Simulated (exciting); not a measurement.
# Core excitons at the I L₃ edge of AgI, part 2 of 3

Aim: the I L₃ absorption edge of AgI with the electron–hole interaction treated explicitly, and what each term of the kernel does.

exciting sodium; X-ray absorption, core-level Bethe-Salpeter equation, exchange and statically screened direct term, Tamm-Dancoff, all-electron LAPW+lo PBE.

So far. Step 3 (A richer basis for the empty states): Against the first ground state the total energy moves by -6 meV an atom and the gap by -0.01 eV.

The database entry behind the starting cell differs from later determinations by our own check (about 0.3 % short), so it need not match the best structure at ambient conditions.

## 4. Screening, kernels and BSE for I atom 1

The absorber has 4 Ag at 2.80 Å (tetrahedral, site symmetry -43m).

input.xml

```
<input>
  <title>AgI</title>
  <structure speciespath="." autormt="false" epslat="1.0e-5">
    <crystal>
      <basevect>0.0000000000 6.1160986012 6.1160986012</basevect>
      <basevect>6.1160986012 0.0000000000 6.1160986012</basevect>
      <basevect>6.1160986012 6.1160986012 0.0000000000</basevect>
    </crystal>
    <species speciesfile="I.xml" rmt="2.300">
      <atom coord="0.7500000000 0.7500000000 0.7500000000"/>
    </species>
    <species speciesfile="Ag.xml" rmt="2.300">
      <atom coord="0.0000000000 0.0000000000 0.0000000000"/>
    </species>
  </structure>
  <groundstate do="skip" xctype="GGA_PBE" ngridk="4 4 4" rgkmax="7" gmaxvr="14" nempty="8" swidth="0.001" maxscl="100" epsengy="1e-5"/>
  <xs xstype="BSE" ngridk="4 4 4" ngridq="4 4 4" vkloff="0.097 0.273 0.493" rgkmax="7" nempty="29" gqmax="3" lmaxapwwf="5" lmaxemat="3" broad="0.05659" tevout="true">
    <energywindow intv="163.957 165.574" points="439"/>
    <screening screentype="full" nempty="50"/>
    <BSE xas="true" xasspecies="1" xasatom="1" xasedge="L3" bsetype="singlet" nstlxas="1 25"/>
    <qpointset>
      <qpoint>0 0 0</qpoint>
    </qpointset>
    <plan>
      <doonly task="xsgeneigvec"/>
      <doonly task="writepmatxs"/>
      <doonly task="scrgeneigvec"/>
      <doonly task="scrwritepmat"/>
      <doonly task="screen"/>
      <doonly task="scrcoulint"/>
    </plan>
  </xs>
</input>
```

input.xml for the exchange start (cutoff and plan only)

```
  gqmax="2"
  <plan>
    <doonly task="exccoulint"/>
  </plan>
```

input.xml for the last start (plan only)

```
  <plan>
    <doonly task="bse"/>
  </plan>
```

Command:

```bash
$ OMP_NUM_THREADS=1 mpirun -n 4 exciting
$ OMP_NUM_THREADS=1 mpirun -n 4 exciting
$ OMP_NUM_THREADS=4 exciting
```

Numbers of over 12 decimals in the logs are rounded to 6 here.

What it wrote:

```text
| EXCITING SODIUM started for task xsgeneigvec ( 301)                          =
One-shot GS runs for BSE calculations
One-shot GS runs for k+qmt/2 grids
Info(xsgeneigvec): Generating eigenvectors for Q-point      1
Info(xsgeneigvec): Generation of eigenvectors finished
| EXCITING SODIUM started for task writepmatxs ( 320)                          =
Info(writepmatxs): Momentum matrix elements finished
| EXCITING SODIUM started for task scrgeneigvec ( 401)                         =
One-shot GS runs for BSE calculations
One-shot GS runs for k+qmt/2 grids
Info(xsgeneigvec): Generating eigenvectors for Q-point      1
Using screening GS parameters.
Info(xsgeneigvec): Generation of eigenvectors finished
| EXCITING SODIUM started for task scrwritepmat ( 420)                         =
Info(writepmatxs): Momentum matrix elements finished
Info(scrwritepmat): Momentum matrix elements for screening finished
| EXCITING SODIUM started for task screen ( 430)                               =
Info(screenlauncher): Calculating screening for unshifted q-grid.
Info(screenlauncher): Number of q points:      10
Info(screenlauncher): lowest (partially)  unoccupied state:     19
Info(screenlauncher): highest (partially) occupied state  :     18
Info(screenlauncher): number of occupied states considered:   18
Info(screenlauncher): number of unoccupied states considered:   51
Info(screenlauncher): Starting loop over q-points
Info(screenlauncher): Screening for unshifted q-grid finished
Info(screenlauncher): Screening finished
| EXCITING SODIUM started for task scrcoulint ( 440)                           =
Info(scrcoulintlauncher): Setting up screened Coulomb interaction matrix W.
Info(scrcoulintlauncher): Using momentum transfer vectors from list :   1 to  1
Info(scrcoulintlauncher): Calculating screened Coulomb interaction matrix W
Info(scrcoulintlauncher): Momentum transfer list index: iqmt=  1
Info(scrcoulintlauncher): Momentum transfer: vqmtl=   0.000   0.000   0.000
Info(scrcoulintlauncher): Calculating RR block of W
Info(scrcoulint): Inspecting occupations...
Info(setranges_modxs): Number of non-reduced k-points:       64
Info(setranges_modxs): Number of states considered:       48
Info(setranges_modxs): Number of (partially) occupied states:       36
Info(setranges_modxs): Highest (partially) occupied states:       18
Info(setranges_modxs): Number of (partially) unoccupied states:       30
Info(setranges_modxs): Lowest (partially) unoccupied states:       19
Info(scrcoulint): Selecting transitions...
Info(select_transitions): Inspecting transitions in the  band interval:
  lowest occupied state:   7
  highest occupied state:  10
  lowest unoccupied state:  19
  highest unoccupied state:  43
  Opening gap with a scissor of:      0.000/H      0.000/eV
Info(select_transitions): Number of participating transitions:    6400
Info(scrcoulint): Size of file SCCLI will be about     0.309944 GB
Info(scrcoulint): Using q-grid
Info(scrcoulint): Number of reduced q-points:     10
Info(scrcoulint): Number of non-reduced q-points:     64
Info(scrcoulint): Calculating W(G1,G2,qr) fourier coefficients
Info(scrcoulint): Calculating W matrix elements
Info(scrcoulintlauncher): Screened coulomb interaction finished for iqmt=   1
| EXCITING SODIUM started for task exccoulint ( 441)                           =
Info(exccoulintlauncher): Setting up exchange interaction matrix V.
Info(exccoulintlauncher): Using momentum transfer vectors from list :   1 to  1
Info(exccoulintlauncher):Calculating exchange interaction matrix V
Info(exccoulintlauncher): Momentum transfer list index: iqmt=  1
Info(exccoulintlauncher): Momentum transfer: vqmtl=   0.000   0.000   0.000
Info(exccoulintlauncher): Calculating RR block of V
Info(exccoulint): Inspecting occupations...
Info(setranges_modxs): Number of non-reduced k-points:       64
Info(setranges_modxs): Number of states considered:       48
Info(setranges_modxs): Number of (partially) occupied states:       36
Info(setranges_modxs): Highest (partially) occupied states:       18
Info(setranges_modxs): Number of (partially) unoccupied states:       30
Info(setranges_modxs): Lowest (partially) unoccupied states:       19
Info(exccoulint): Selecting transitions...
Info(select_transitions): Inspecting transitions in the  band interval:
  lowest occupied state:   7
  highest occupied state:  10
  lowest unoccupied state:  19
  highest unoccupied state:  43
  Opening gap with a scissor of:      0.000/H      0.000/eV
Info(select_transitions): Number of participating transitions:    6400
Info(exccoulint): Size of file EXCLI will be about     0.309944 GB
Info(exccoulint): Generating plane wave matrix elements for momentum transfer iqmt=   1
  Timing (in seconds)	   :     350.930
Info(exccoulint): Generating V matrix elements
Info(exccoulint): Zeroing Coulomb potential at G+qmt index:  1
Info(exccoulintlauncher): Exchange interaction finished for iqmt=   1
| EXCITING SODIUM started for task bse ( 445)                                  =
Info(bselauncher): Init time:    0.829564
Info(bselauncher): Setting up and diagonalizing BSE Hamiltonian.
Info(bselauncher): Using momentum transfer vectors from list :   1 to  1
Info(bselauncher): Distributing qmt-points over   1 processes.
Info(bselauncher): BSE type: singlet
Info(bselauncher): Momentum transfer list index: iqmt=  1
Info(bselauncher): Momentum transfer: vqmtl=   0.000   0.000   0.000
Info(bse): Inspecting occupations...
Info(setranges_modxs): Number of non-reduced k-points:       64
Info(setranges_modxs): Number of states considered:       48
Info(setranges_modxs): Number of (partially) occupied states:       36
Info(setranges_modxs): Highest (partially) occupied states:       18
Info(setranges_modxs): Number of (partially) unoccupied states:       30
Info(setranges_modxs): Lowest (partially) unoccupied states:       19
Info(select_transitions): Inspecting transitions in the  band interval:
  lowest occupied state:   7
  highest occupied state:  10
  lowest unoccupied state:  19
  highest unoccupied state:  43
  Opening gap with a scissor of:      0.000/H      0.000/eV
Info(select_transitions): Number of participating transitions:    6400
Info(bse): Selecting transitions...
Info(bse):bsegap (eV):  4474.042842
Info(bse): Assembling BSE matrix
  RR/RA blocks of global BSE-Hamiltonian:
  Size of the Hamiltonian:    6400
  Number of k-points:      64
  Distributing matrix to   1 processes
  Local matrix shape   6400 x  6400
Info(bse): max local RAM needed for BSE matrices ~     0.610352 GB
Info(setup_bse_block): Setting up RR part of hamiltonian
Info(setup_bse_block): Singlet spin state
Info(bse): Diagonalizing RR Hamiltonian (TDA)
Info(bse): Invoking Lapack routine ZHEEVR
      6400 eigen solutions found in the interval:
         i1=       1 i2=    6400
Info(bse): Writing excition energies and oscillator strengths to text file.
Info(makespectrum_dist): Making spectrum using formula for coupling with time reversed AR basis.
Info(makespectrum_dist): Using formalism for vanishing momentum transfer.
Info(writederived): Writing quantities derived from the macroscopic dielectric function.
Info(bselauncher): Spectrum finished for iqmt=  1
Info(bselauncher): All done for BSE type singlet
```

It took 14 min on 4 MPI ranks of Arm Neoverse V1, shared host.

Wall time by task: xsgeneigvec 9.2 s, writepmatxs 7.2 s, scrgeneigvec 2.9 s, scrwritepmat 2.2 s, screen 95 s, scrcoulint 3.8 min, exccoulint 5.9 min, bse 1.9 min.

The I L₃ spectrum of I atom 1 (energy from the Kohn–Sham onset, core level to the lowest empty state found on the meshes used, 4473.50 eV; the ground-state mesh sets it, and the shifted mesh has its lowest transition 0.54 eV above it; Im ε scaled to the maximum of the singlet run; cut below the end of the band set):

```csv
E (eV),Im ε
-10.0,0.03
-9.0,0.03
-8.0,0.04
-7.0,0.04
-6.0,0.05
-5.0,0.06
-4.0,0.08
-3.0,0.10
-2.0,0.14
-1.0,0.20
0.0,0.32
1.0,0.47
2.0,0.60
3.0,0.70
4.0,0.76
5.0,0.76
6.0,0.78
7.0,0.86
8.0,0.94
9.0,1.00
10.0,0.97
11.0,0.91
12.0,0.85
13.0,0.80
14.0,0.74
15.0,0.72
16.0,0.72
17.0,0.73
18.0,0.70
19.0,0.64
20.0,0.62
21.0,0.66
```

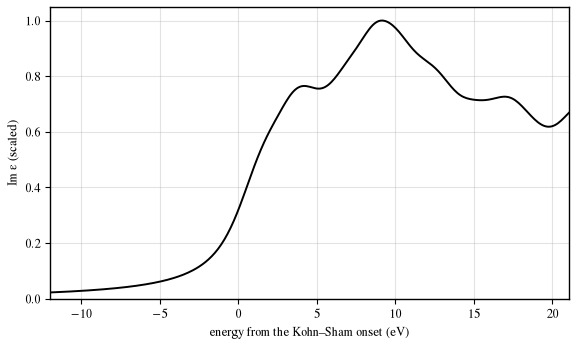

The I L₃ edge of I atom 1.

Maxima (height): 9.1 eV (1.00) and 17.0 eV (0.73).

The Hamiltonian has 6400 rows. The lowest groups of eigenvalues and the brightest ones, on the scale above (the program counts from the shifted mesh's onset, 0.54 eV higher). Core spinors bring spin-forbidden partners, so dark means forbidden by spin or by symmetry, and the shifted mesh splits states that symmetry would keep together:

```csv
energy (eV),states within 10 meV,relative strength
-0.010,4,0.46
0.399,4,0.35
0.632,4,0.27
0.803,4,0.30
0.881,4,0.45
0.988,4,0.52
3.460,8,0.66
4.065,4,0.62
4.110,8,0.56
6.854,4,0.55
8.128,4,0.57
8.430,8,1.00
9.814,8,0.81
```

## 5. Independent particles

Edit input.xml of step 4 so:

```diff
@@ -19,3 +19,3 @@
     <screening screentype="full" nempty="50"/>
-    <BSE xas="true" xasspecies="1" xasatom="1" xasedge="L3" bsetype="singlet" nstlxas="1 25"/>
+    <BSE xas="true" xasspecies="1" xasatom="1" xasedge="L3" bsetype="IP" nstlxas="1 25"/>
     <qpointset>
@@ -24,8 +24,3 @@
     <plan>
-      <doonly task="xsgeneigvec"/>
-      <doonly task="writepmatxs"/>
-      <doonly task="scrgeneigvec"/>
-      <doonly task="scrwritepmat"/>
-      <doonly task="screen"/>
-      <doonly task="scrcoulint"/>
+      <doonly task="bse"/>
     </plan>
```

Command:

```bash
$ OMP_NUM_THREADS=4 exciting
```

What it wrote:

```text
| EXCITING SODIUM started for task bse ( 445)                                  =
Info(bselauncher): Init time:    0.832392
Info(bselauncher): Setting up and diagonalizing BSE Hamiltonian.
Info(bselauncher): Using momentum transfer vectors from list :   1 to  1
Info(bselauncher): Distributing qmt-points over   1 processes.
Info(bselauncher): BSE type: IP
Info(bselauncher): Momentum transfer list index: iqmt=  1
Info(bselauncher): Momentum transfer: vqmtl=   0.000   0.000   0.000
Info(bse): Inspecting occupations...
Info(setranges_modxs): Number of non-reduced k-points:       64
[...]
highest unoccupied state:  43
  Opening gap with a scissor of:      0.000/H      0.000/eV
Info(select_transitions): Number of participating transitions:    6400
Info(bse): Selecting transitions...
Info(bse):bsegap (eV):  4474.042842
Info(bse): IP requested, nothing much to do
Info(bse): Writing excition energies and oscillator strengths to text file.
Info(makespectrum_dist): Making spectrum using formula for coupling with time reversed AR basis.
Info(makespectrum_dist): Using formalism for vanishing momentum transfer.
Info(writederived): Writing quantities derived from the macroscopic dielectric function.
Info(bselauncher): Spectrum finished for iqmt=  1
Info(bselauncher): All done for BSE type IP
```

Elapsed: 1.5 s, on 4 threads.

Maxima (height): 11.0 eV (0.94) and 18.0 eV (0.85). The spectrum differs from the singlet run by 27 % r.m.s. Moving the earlier curve by +3.1 eV leaves 10 %. The highest maximum lies at 11.0 eV (0.94), against 9.1 eV (1.00).

## 6. Exchange alone

Edit input.xml of step 5 so:

```diff
@@ -19,3 +19,3 @@
     <screening screentype="full" nempty="50"/>
-    <BSE xas="true" xasspecies="1" xasatom="1" xasedge="L3" bsetype="IP" nstlxas="1 25"/>
+    <BSE xas="true" xasspecies="1" xasatom="1" xasedge="L3" bsetype="RPA" nstlxas="1 25"/>
     <qpointset>
```

Command:

```bash
$ OMP_NUM_THREADS=4 exciting
```

What it wrote:

```text
| EXCITING SODIUM started for task bse ( 445)                                  =
Info(bselauncher): Init time:    0.828291
Info(bselauncher): Setting up and diagonalizing BSE Hamiltonian.
Info(bselauncher): Using momentum transfer vectors from list :   1 to  1
Info(bselauncher): Distributing qmt-points over   1 processes.
Info(bselauncher): BSE type: RPA
Info(bselauncher): Momentum transfer list index: iqmt=  1
Info(bselauncher): Momentum transfer: vqmtl=   0.000   0.000   0.000
Info(bse): Inspecting occupations...
Info(setranges_modxs): Number of non-reduced k-points:       64
[...]
Info(setup_bse_block): Setting up RR part of hamiltonian
Info(setup_bse_block): Using RPA approximation
Info(bse): Diagonalizing RR Hamiltonian (TDA)
Info(bse): Invoking Lapack routine ZHEEVR
      6400 eigen solutions found in the interval:
         i1=       1 i2=    6400
Info(bse): Writing excition energies and oscillator strengths to text file.
Info(makespectrum_dist): Making spectrum using formula for coupling with time reversed AR basis.
Info(makespectrum_dist): Using formalism for vanishing momentum transfer.
Info(writederived): Writing quantities derived from the macroscopic dielectric function.
Info(bselauncher): Spectrum finished for iqmt=  1
Info(bselauncher): All done for BSE type RPA
```

It took 1.9 min on 4 threads.

Maxima (height): 11.0 eV (0.94) and 18.0 eV (0.85). The spectrum is that of the independent-particle run within 1 %.

## 7. A changed run

In this try the input is made faulty on purpose, to show what that does.

Edit input.xml of step 6 so:

```diff
@@ -16,6 +16,6 @@
   <groundstate do="skip" xctype="GGA_PBE" ngridk="4 4 4" rgkmax="7" gmaxvr="14" nempty="8" swidth="0.001" maxscl="100" epsengy="1e-5"/>
-  <xs xstype="BSE" ngridk="4 4 4" ngridq="4 4 4" vkloff="0.097 0.273 0.493" rgkmax="7" nempty="29" gqmax="3" lmaxapwwf="5" lmaxemat="3" broad="0.05659" tevout="true">
+  <xs xstype="BSE" ngridk="4 4 4" ngridq="4 4 4" vkloff="0.097 0.273 0.493" rgkmax="7" nempty="7" gqmax="3" lmaxapwwf="5" lmaxemat="3" broad="0.05659" tevout="true">
     <energywindow intv="163.957 165.574" points="439"/>
     <screening screentype="full" nempty="50"/>
-    <BSE xas="true" xasspecies="1" xasatom="1" xasedge="L3" bsetype="RPA" nstlxas="1 25"/>
+    <BSE xas="true" xasspecies="1" xasatom="1" xasedge="L3" bsetype="singlet" nstlxas="1 3"/>
     <qpointset>
@@ -24,3 +24,4 @@
     <plan>
-      <doonly task="bse"/>
+      <doonly task="writepmatxs"/>
+      <doonly task="scrcoulint"/>
     </plan>
```

input.xml for the exchange start (cutoff and plan only)

```
  gqmax="2"
  <plan>
    <doonly task="exccoulint"/>
  </plan>
```

input.xml for the last start (plan only)

```
  <plan>
    <doonly task="bse"/>
  </plan>
```

Command:

```bash
$ OMP_NUM_THREADS=1 mpirun -n 4 exciting
$ OMP_NUM_THREADS=1 mpirun -n 4 exciting
$ OMP_NUM_THREADS=4 exciting
```

What it wrote:

```text
| EXCITING SODIUM started for task writepmatxs ( 320)                          =
Info(writepmatxs): Momentum matrix elements finished
| EXCITING SODIUM started for task scrcoulint ( 440)                           =
Info(scrcoulintlauncher): Setting up screened Coulomb interaction matrix W.
Info(scrcoulintlauncher): Using momentum transfer vectors from list :   1 to  1
Info(scrcoulintlauncher): Calculating screened Coulomb interaction matrix W
Info(scrcoulintlauncher): Momentum transfer list index: iqmt=  1
[...]
Info(setup_bse_block): Setting up RR part of hamiltonian
Info(setup_bse_block): Singlet spin state
Info(bse): Diagonalizing RR Hamiltonian (TDA)
Info(bse): Invoking Lapack routine ZHEEVR
       768 eigen solutions found in the interval:
         i1=       1 i2=     768
Info(bse): Writing excition energies and oscillator strengths to text file.
Info(makespectrum_dist): Making spectrum using formula for coupling with time reversed AR basis.
Info(makespectrum_dist): Using formalism for vanishing momentum transfer.
Info(writederived): Writing quantities derived from the macroscopic dielectric function.
Info(bselauncher): Spectrum finished for iqmt=  1
Info(bselauncher): All done for BSE type singlet
```

It took 2.5 min on 4 MPI ranks.

Wall time by task: writepmatxs 6 s, scrcoulint 94 s, exccoulint 44 s, bse 1.3 s.

The input has a fault: far too few conduction bands in the BSE. Against the singlet run the r.m.s. difference is 92 %. The highest maximum lies at 2.9 eV (0.25), against 9.1 eV (1.00). Transitions to the missing bands are absent and can't mix into the lines that are left.

```
E (eV)  first run  this run
 -10.0       0.03      0.01
  -9.0       0.03      0.01
  -8.0       0.04      0.01
  -7.0       0.04      0.01
  -6.0       0.05      0.01
  -5.0       0.06      0.02
  -4.0       0.08      0.02
  -3.0       0.10      0.03
  -2.0       0.14      0.05
  -1.0       0.20      0.08
   0.0       0.32      0.14
   1.0       0.47      0.20
   2.0       0.60      0.25
   3.0       0.70      0.25
   4.0       0.76      0.23
   5.0       0.76      0.17
   6.0       0.78      0.11
   7.0       0.86      0.06
   8.0       0.94      0.04
   9.0       1.00      0.03
  10.0       0.97      0.02
  11.0       0.91      0.01
  12.0       0.85      0.01
  13.0       0.80      0.01
  14.0       0.74      0.01
  15.0       0.72      0.01
  16.0       0.72      0.01
  17.0       0.73      0.00
  18.0       0.70      0.00
  19.0       0.64      0.00
  20.0       0.62      0.00
  21.0       0.66      0.00
```

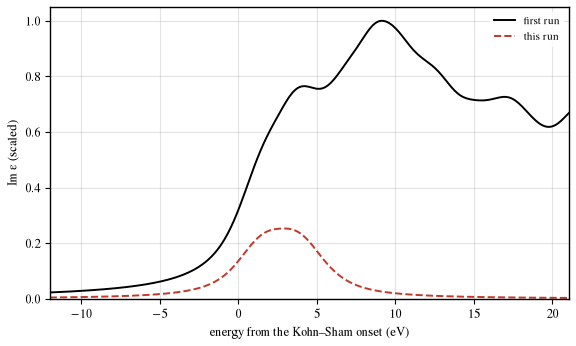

This run beside the first singlet run.

[end of part 2 of 3]

[Banner, clock and machine lines of the logs are left out without a mark of their own.]

[Logs are printed without paths, hosts, clocks, repeated set-up lines and the standing remarks that a program may print on its own settings, such as how far it seeks lower states.]

[Hosts, paths, dates, database ids (printed as entryN), source tags and the programs' standing remarks are cut or masked in the printed files.]
